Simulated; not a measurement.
## MgSc (Pm-3m): vibrational entropy S against temperature, fitted and tested on a withheld row

System: MgSc (Pm-3m), 1 Mg and 1 Sc in the cell. Cell as run: a = 3.563, b = 3.563, c = 3.563 Å, angles 90.0, 90.0, 90.0°, 2 atoms. From the study “MgSc (Pm-3m): from the cell to its phonons”.

Method: DFT PBEsol, scalar-relativistic, plane waves, PAW. Settings shared by all rows: cutoff 420 eV, 12×12×12 k-mesh, 4×4×4 q-mesh, Methfessel-Paxton occupations, smearing width 0.15 eV. The phonon runs are without spin polarisation, although the cell has an odd electron count. These are harmonic frequencies at zero temperature: anharmonic shifts, linewidths and thermal expansion are left out.

Harmonic thermodynamic functions per atom, from the density of states. Interpolated from a 4×4×4 q mesh.

The table, with one value held back:

```tsv
temperature (K)	vibrational entropy S (J/mol-atom/K)
0	0.00
50	2.63
100	9.76
200	22.65
300	31.78
400	38.59
500	43.99
600	48.44
700	?
800	55.53
900	58.44
1000	61.05
```

What vibrational entropy S should the row at temperature = 700 K hold? Fit a suitable law to the other rows.

**Law.** At high temperature the harmonic entropy is S = 3R [ln(T/θ₀) + 1] + b/T², with kθ₀ the geometric mean of ħω, so S − 3R ln T is a straight line in 1/T² (3R = 24.943 J/(mol K), T in K). Only rows from 300 K up are used. In symbols, S − 3R ln T = c0 + c1 (10⁴/T²), with vibrational entropy S in J/mol-atom/K.

**Fit.** Least squares on 7 rows: the means are 0.0399084 for 10⁴/T² and -111.027 for S − 3R ln T; the sums about the means are Sxx = 0.00797109 and Sxy = 0.0599416. So c1 = Sxy/Sxx = 7.5199 and c0 = -111.027 − c1 × 0.0399084 = -111.327.

```tsv
temperature (K)	10⁴/T²	S − 3R ln T	computed	fit	computed − fit
300	0.11111	-110.4917	31.78	31.780	0.000
400	0.0625	-110.8575	38.59	38.590	0.000
500	0.04	-111.0235	43.99	43.987	0.003
600	0.027778	-111.1212	48.44	48.443	-0.003
800	0.015625	-111.2069	55.53	55.527	0.003
900	0.012346	-111.2349	58.44	58.441	-0.001
1000	0.01	-111.2529	61.05	61.051	-0.001
```

The intercept is 3R (1 − ln θ₀), so θ₀ = exp(1 − c0/3R) = 236 K, or 164 cm⁻¹.

**Prediction.** At temperature = 700 K, 10⁴/T² = 0.020408, the fit gives S − 3R ln T = -111.1735, so the law predicts 52.233 J/mol-atom/K. The computed value is 52.23 J/mol-atom/K, within one unit of its last digit of the prediction. The row lies between fitted rows, so this is an interpolation.

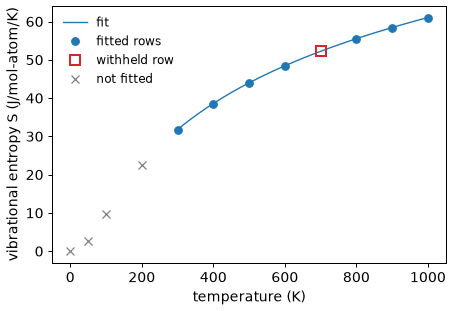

The rows, the fitted law and the withheld row.

Measured cost: 6.7 min on 4 threads of Arm Neoverse N1, shared host (DFPT phonons, PBEsol, MgSc, 2 atoms, k-mesh 12×12×12, cutoff 420 eV, q-mesh 4×4×4).

[Logs are printed without paths, hosts, clocks, repeated set-up lines and the standing remarks that a program may print on its own settings, such as how far it seeks lower states.]

[Hosts, paths, dates, database ids (printed as entryN), source tags and the programs' standing remarks are cut or masked in the printed files.]
